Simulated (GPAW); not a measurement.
# Momentum dependence of losses in ZnSe

Stilleite (ZnSe) in the cubic space group F4̄3m; a = 5.668 Å. GPAW computed the loss function with PBE in the random-phase approximation, with local fields, on 11 × 11 × 11 k-points and with Lorentzian lines of 0.30 eV full width. Each curve belongs to one momentum that the fast electron hands over, and is widened by a Gaussian of 0.8 eV, much as a spectrometer would do.

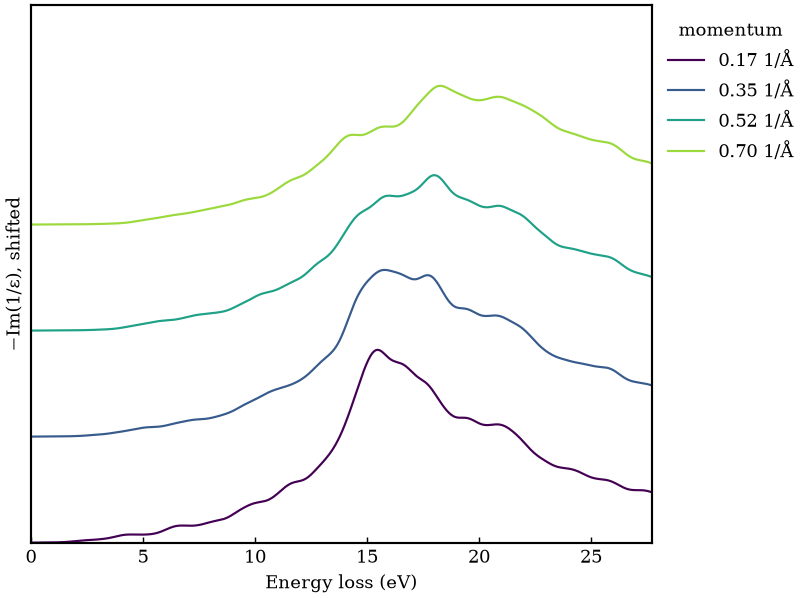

```
momentum (1/Å)  highest point (eV)  its height
          0.17                15.5        1.90
          0.35                15.8        1.64
          0.52                18.0        1.53
          0.70                18.2        1.37
```

The highest point moves up with momentum, from 15.5 to 18.2 eV. Such a step can come from weight that passes from one maximum to another, rather than from one excitation that shifts. The momentum points along a body diagonal of the cube.

Small ripples in the curves can come from the mesh.

Wall times in the study that this comes from, which may hold more runs than are used here (GPAW, PBE, ZnSe, 2 atoms, cutoff 500 eV), all on 1 thread of Arm Neoverse V1, shared host:

| run | k-mesh | local-field cutoff | wall time |
| --- | --- | --- | --- |
| SCF | 7×7×7 | – | 7.9 s |
| states at fixed density | 11×11×11 | – | 96 s |
| loss spectrum | 11×11×11 | 50 eV | 61 s |

Each time is that of one step. Some steps read the files of earlier runs, which need not all be listed here.
